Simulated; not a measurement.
# BeGaH (singlet): from Hartree-Fock to the top rungs at distance Ga1–Be2 = 4.594 Å, cc-pVDZ, part 2 of 2

Gaussian basis; cc-pVDZ, core rule «outside noble gas», up to 15 orbitals frozen.

### 8 CCSDT(Q) on UHF

Contents of in.yaml:

```yaml
crystal:
  periodic: [false, false, false]
  atoms:
    - {symbol: Ga, position_ang: [0.000000, 0.000000, 3.515790]}
    - {symbol: Be, position_ang: [0.000000, 0.000000, -1.078210]}
    - {symbol: H, position_ang: [0.000000, 0.000000, -2.437580]}
basis:
  gaussian: {orbitals: cc-pVDZ}
magnetization: {spin_polarized: true, initial_magnetization: 0}
correlation: {method: ccsdt_q, electrons: outside_noble_gas}
```

Command:

```
$ dft run in.yaml --threads 1 --pin off --events-out ev --progress --plain --max-ram 2393MiB
```

Standard output, cut to the lines that bear on the results:

```text
Functional definition: HF
  name "HF"
  cite "Fock, Z. Phys. 61, 126 (1930) doi:10.1007/BF01340294"
  parent pbe
[...]
839 factors; integrals over basis functions are off by at most 2.4e-7 eV
[...]
mean field -52744.99072901 eV, -1938.3426574522 hartree, gradient 7.7e-7 eV, S^2 1.012631; 18 other end points of the search recorded, 0 dependent functions left out
determinant -52744.99072901 eV, -1938.3426574522 hartree, with singles and doubles -52747.22812836 eV, -1938.4248803619 hartree
determinant -52744.97729818 eV, -1938.3421638783 hartree, with singles and doubles -52747.26640760 eV, -1938.4262870981 hartree
determinant -52743.75547765 eV, -1938.2972628020 hartree, with singles and doubles -52747.21503971 eV, -1938.4243993627 hartree
determinant -52742.51761084 eV, -1938.2517720361 hartree, with singles and doubles -52744.86319689 eV, -1938.3379707333 hartree
[...]
determinant -52744.99072901 eV, -1938.3426574522 hartree, with singles and doubles -52747.22923563 eV, -1938.4249210534 hartree
determinant -52744.97729818 eV, -1938.3421638783 hartree, with singles and doubles -52747.28325560 eV, -1938.4269062507 hartree
determinant -52743.75547765 eV, -1938.2972628020 hartree, with singles and doubles -52747.20951739 eV, -1938.4241964213 hartree
15 core orbitals not correlated: weight in the atoms' cores, before any rotation towards them, 1.000 or more for the frozen orbitals, at most 0.000 for the correlated occupied ones
reference -52744.97729818 eV, -1938.3421638783 hartree; 3, 3 occupied and 28, 28 virtual orbitals, 839 factors
second order -1.57265960 eV of doubles, -0.00000000 eV of singles
cycle   1  -2.02507689 eV  change   -4.5e-1 eV  update   7.1e-2
[...]
cycle  30  -2.43986116 eV  change    2.5e-9 eV  update   1.3e-7
perturbative correction -0.01468121 eV, -0.0005395243 hartree
WARN: these amplitudes may be one of several solutions (largest doubles amplitude 0.61, level shift 0.00 eV)
Total energy: -52747.43184055 eV, -1938.4323666467 hartree
```

Wall time 20 s (1 thread of Arm Neoverse V1, shared host).

From the report: ⟨S²⟩ of the determinant 0.941 (pure singlet: 0.00); correlation -2.4545 eV; T1 0.097; largest double amplitude 0.61. The determinant is far from a pure spin state, so its energy mixes those of several spin states (harmless only where they are near-degenerate, as at dissociation). The report flags that the cluster equations may have other roots.

### 9 CASSCF and MRCISD+Q, 2 electrons in 2 orbitals

in.yaml, as its differences from that of step 8:

```diff
@@ -8,3 +8,2 @@
   gaussian: {orbitals: cc-pVDZ}
-magnetization: {spin_polarized: true, initial_magnetization: 0}
-correlation: {method: ccsdt_q, electrons: outside_noble_gas}
+correlation: {method: fic_mrcisd_q, electrons: outside_noble_gas, active_space: {window: {electrons: 2, orbitals: 2}}}
```

Launched as before.

Standard output, cut to the lines that bear on the results:

```text
Functional definition: HF
  name "HF"
  cite "Fock, Z. Phys. 61, 126 (1930) doi:10.1007/BF01340294"
  parent pbe
[...]
498 factors; integrals over basis functions are off by at most 9.1e-4 eV
[...]
mean field -52743.75546067 eV, -1938.2972621783 hartree, gradient 8.1e-7 eV, S^2 0.000000; 1 other end points of the search recorded, 0 dependent functions left out; unrestricted orbitals would lower it
reference -52743.75546067 eV, -1938.2972621783 hartree; 18, 18 occupied and 28, 28 virtual orbitals, 498 factors
state -52745.04951971 eV, -1938.3448179707 hartree
contracted CI cycle   1: correlation 0.00000000 eV, 0.0000000000 hartree, residual 9.05e0 eV
contracted CI cycle   2: correlation -2.16951233 eV, -0.0797281078 hartree, residual 1.47e0 eV
contracted CI cycle   3: correlation -2.23529568 eV, -0.0821456011 hartree, residual 4.07e-1 eV
contracted CI cycle   4: correlation -2.24144075 eV, -0.0823714284 hartree, residual 1.79e-1 eV
contracted CI cycle   5: correlation -2.24267131 eV, -0.0824166505 hartree, residual 7.19e-2 eV
contracted CI cycle   6: correlation -2.24289912 eV, -0.0824250225 hartree, residual 3.34e-2 eV
contracted CI cycle   7: correlation -2.24294246 eV, -0.0824266153 hartree, residual 1.21e-2 eV
contracted CI cycle   8: correlation -2.24294873 eV, -0.0824268456 hartree, residual 7.00e-3 eV
contracted CI cycle   9: correlation -2.24295133 eV, -0.0824269410 hartree, residual 4.11e-3 eV
contracted CI cycle  10: correlation -2.24295190 eV, -0.0824269621 hartree, residual 1.55e-3 eV
contracted CI cycle  11: correlation -2.24295196 eV, -0.0824269644 hartree, residual 5.17e-4 eV
state -52745.04951971 eV, -1938.3448179707 hartree; corrected -52747.48364467 eV, -1938.4342704131 hartree
Total energy: -52747.48364467 eV, -1938.4342704131 hartree
```

Wall time 1.8 s (1 thread of Arm Neoverse V1, shared host).

From the report: 4 determinants; active occupations 1.52, 0.48.

### 10 CASSCF and NEVPT2, 2 electrons in 2 orbitals

in.yaml, as its differences from that of step 9:

```diff
@@ -8,2 +8,2 @@
   gaussian: {orbitals: cc-pVDZ}
-correlation: {method: fic_mrcisd_q, electrons: outside_noble_gas, active_space: {window: {electrons: 2, orbitals: 2}}}
+correlation: {method: sc_nevpt2, electrons: outside_noble_gas, active_space: {window: {electrons: 2, orbitals: 2}}}
```

Launched as before.

Standard output:

```text
Functional definition: HF
  name "HF"
  cite "Fock, Z. Phys. 61, 126 (1930) doi:10.1007/BF01340294"
  parent pbe
  exchange = exact_x
  correlation = 0
498 factors; integrals over basis functions are off by at most 9.1e-4 eV
mean field evaluation 1: about -52741.7196 eV, gradient 1.1e1 eV
mean field evaluation 2: about -52741.7738 eV, gradient 1.1e1 eV
mean field evaluation 4: about -52743.7155 eV, gradient 1.7e0 eV
mean field evaluation 8: about -52743.7555 eV, gradient 8.0e-4 eV
mean field evaluation 16: about -52741.2268 eV, gradient 2.3e0 eV
mean field -52743.75546067 eV, -1938.2972621783 hartree, gradient 8.1e-7 eV, S^2 0.000000; 1 other end points of the search recorded, 0 dependent functions left out; unrestricted orbitals would lower it
reference -52743.75546067 eV, -1938.2972621783 hartree; 18, 18 occupied and 28, 28 virtual orbitals, 498 factors
state -52745.04951971 eV, -1938.3448179707 hartree
state -52745.04951971 eV, -1938.3448179707 hartree; corrected -52746.70539168 eV, -1938.4056701434 hartree
Total energy: -52746.70539168 eV, -1938.4056701434 hartree
```

Wall time 1.7 s (1 thread of Arm Neoverse V1, shared host).

From the report: 4 determinants; active occupations 1.52, 0.48.

### 11 Full CI

in.yaml, as its differences from that of step 10:

```diff
@@ -8,2 +8,2 @@
   gaussian: {orbitals: cc-pVDZ}
-correlation: {method: sc_nevpt2, electrons: outside_noble_gas, active_space: {window: {electrons: 2, orbitals: 2}}}
+correlation: {method: fci, electrons: outside_noble_gas}
```

The command is unchanged.

Standard output, cut to the lines that bear on the results:

```text
Functional definition: HF
  name "HF"
  cite "Fock, Z. Phys. 61, 126 (1930) doi:10.1007/BF01340294"
  parent pbe
[...]
839 factors; integrals over basis functions are off by at most 2.4e-7 eV
[...]
mean field -52743.75547765 eV, -1938.2972628020 hartree, gradient 2.1e-6 eV, S^2 0.000000; 1 other end points of the search recorded, 0 dependent functions left out; unrestricted orbitals would lower it
[...]
unrestricted determinant -52744.99072867 eV, -1938.3426574398 hartree, S^2 1.0126
15 core orbitals not correlated: weight in the atoms' cores, before any rotation towards them, 1.000 or more for the frozen orbitals, at most 0.000 for the correlated occupied ones
reference -52743.75547765 eV, -1938.2972628020 hartree; 3, 3 occupied and 28, 28 virtual orbitals, 839 factors
state -52747.43690997 eV, -1938.4325529447 hartree
Total energy: -52747.43690997 eV, -1938.4325529447 hartree
```

Run time: 36 s. Hardware: 1 thread of Arm Neoverse V1, shared host; peak memory 0.52 GiB.

From the report: 5,065,957 determinants, symmetry A1.

### 12 Natural occupations

Natural occupations of the FCI state about the gap (report; correlated orbitals 1 to 10): 1.948, 1.905, 1.521, 0.448, 0.038, 0.038, 0.017, 0.016, 0.016, 0.009. The count of effectively unpaired electrons, Σ n²(2 − n)², is 1.07; a single determinant of this spin has 0.

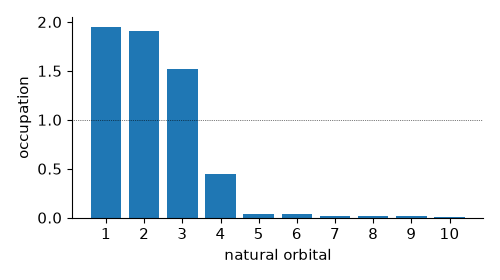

Natural occupations of the FCI state.

### 13 All levels against the top one

The yardstick is full CI for this spin, exact in this basis with these frozen cores. Rows without a time come out of other runs: HF, MP2 and CCSD of CCSD(T), CCSDT of CCSDT(Q), CASSCF and MRCISD of the multireference runs.

Differences are taken before rounding.

```csv
method,energy from the lowest RHF (meV),from FCI (meV),time
RHF,0.0,+3681.4,
UHF,-1235.2,+2446.2,2.5 s
RMP2,-2326.3,+1355.2,
UMP2,-2794.4,+887.0,
CISD,-3104.6,+576.9,1 s
RCCSD,-3454.0,+227.4,
UCCSD,-3527.7,+153.7,
RCCSD(T),-3642.6,+38.9,3.2 s
UCCSD(T),-3570.7,+110.7,11 s
BCCD(T),-3633.5,+47.9,3.4 s
RCCSDT,-3671.2,+10.2,
UCCSDT,-3661.7,+19.8,
RCCSDT(Q),-3681.4,+0.1,5.5 s
UCCSDT(Q),-3676.4,+5.1,20 s
CASSCF pair,-1294.1,+2387.4,
NEVPT2 pair,-2949.9,+731.5,1.7 s
MRCISD pair,-3537.0,+144.4,
MRCISD+Q pair,-3728.2,-46.7,1.8 s
FCI,-3681.4,0,36 s
```

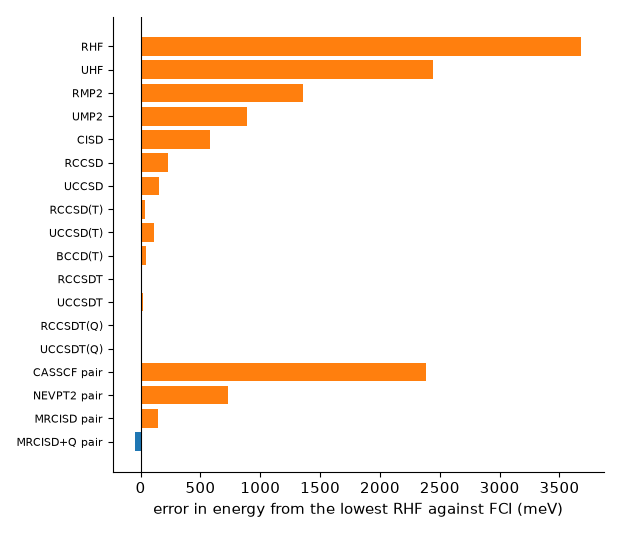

How far each level lands from FCI.

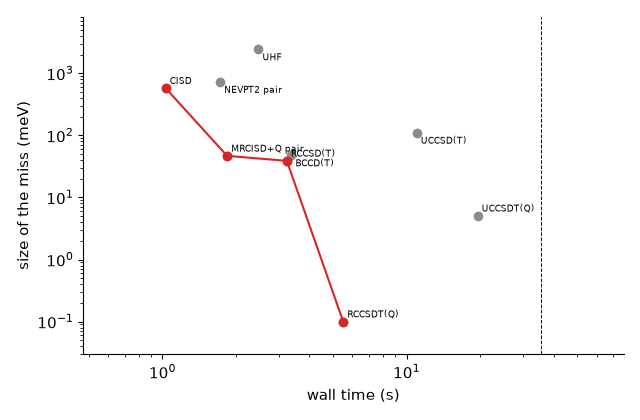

Accuracy for the time spent; red marks the levels that beat every quicker one drawn (of those quicker than the yardstick), and the dashed line is the time of FCI. Misses under 0.1 meV are drawn at that value. Times are from a shared host.

The program flags RCCSD(T), BCCD(T), RCCSDT(Q), UCCSDT(Q) as in doubt (see the logs), so those rows may rest on another solution; read them beside their warnings.

### 14 Outcome

The summary covers parts 1 to 2.

| quantity | value |
| --- | --- |
| FCI below the RHF energy | -3.6814 eV |
| RMP2 from FCI | +1355.2 meV |
| UMP2 from FCI | +887.0 meV |
| RCCSD from FCI | +227.4 meV |
| RCCSD(T) from FCI | +38.9 meV |
| UCCSD(T) from FCI | +110.7 meV |
| RCCSDT(Q) from FCI | +0.1 meV |
| UCCSDT(Q) from FCI | +5.1 meV |
| NEVPT2 pair from FCI | +731.5 meV |
| MRCISD+Q pair from FCI | -46.7 meV |
| levels within 1 kcal/mol (43 meV) | RCCSD(T), RCCSDT, UCCSDT, RCCSDT(Q), UCCSDT(Q) |
| T1 diagnostic | 0.062 |
| effectively unpaired electrons | 1.07 |

**Reading.** RCCSD(T) lands +38.9 meV from the yardstick (1.1 % of the correlation energy). CCSD(T) misses by +38.9 meV on the restricted determinant and by +110.7 meV on the unrestricted one; the two need not hold the same state or core. MRCISD+Q pair falls below full CI: the +Q correction isn't variational, and the cores differ from full CI's. With 1.1 effectively unpaired electrons against 0 the state is strongly multireference. Coupled cluster on one determinant still stays close here. Of the multireference levels listed MRCISD+Q pair comes nearest in total energy (-46.7 meV), which doesn't show that its space is the better one. Coupled cluster took another determinant than the lowest Hartree-Fock one. These misses are within one basis, not against nature.

RCCSDT(Q) reaches 0.1 meV from the reference in 5.5 s, where FCI took 36 s; the quickest level in the cost chart, CISD, takes 1 s and misses by 576.9 meV.
